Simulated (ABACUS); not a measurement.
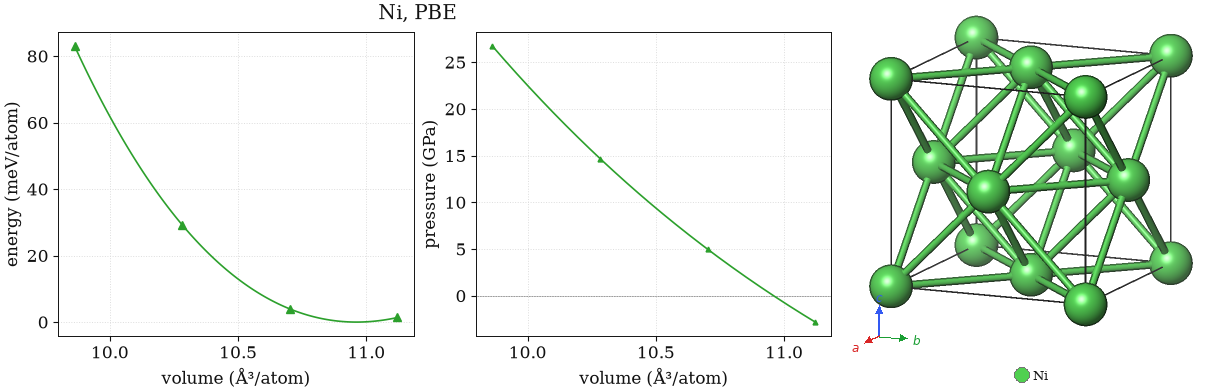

The picture above shows the energy and pressure against volume for Ni, space group Fm-3m (No. 225). The conventional cell is drawn beside the plot.

Cell as given: a = 2.457 Å, b = 2.457 Å, c = 2.457 Å, α = 60.00°, β = 60.00°, γ = 60.00°; 1 atom.

Method: DFT in plane waves or numerical atomic orbitals with pseudopotentials, collinear spins; energies at scaled volumes of the given cell, shape and fractions fixed, counted from the fit's minimum, third-order Birch-Murnaghan fit (ABACUS 3.10.1). Level: PBE, collinear spin.

k mesh 12×12×12; occupations Fermi–Dirac; smearing width 0.05 eV; potentials PseudoDojo NC SR 0.5 PBE stringent; wave cutoff 1429 eV; density cutoff 5714 eV; program settings basis TZDP.

> Give the fitted equation-of-state parameters.

A third-order Birch–Murnaghan fit gives V0 = 10.96 Å³/atom, B0 = 196 GPa and B′ = 4.9.

> How does the pressure vary with volume?

It falls from 26.73 GPa at volume 9.86 Å³/atom to −2.82 GPa at 11.12 Å³/atom, and changes sign near 10.97 Å³/atom.

Keep in mind: home made orbitals.

Timing: 5 timed runs behind this (PBE equation of state) needed 26 s to 2.1 min of wall time each (median 32 s), on 4 MPI ranks of Intel Xeon Platinum 8259CL (Skylake/Cascade Lake). Launch command: `OMP_NUM_THREADS=1 mpirun -np 4 abacus > log`. The hosts were shared with other jobs, which can slow a run.
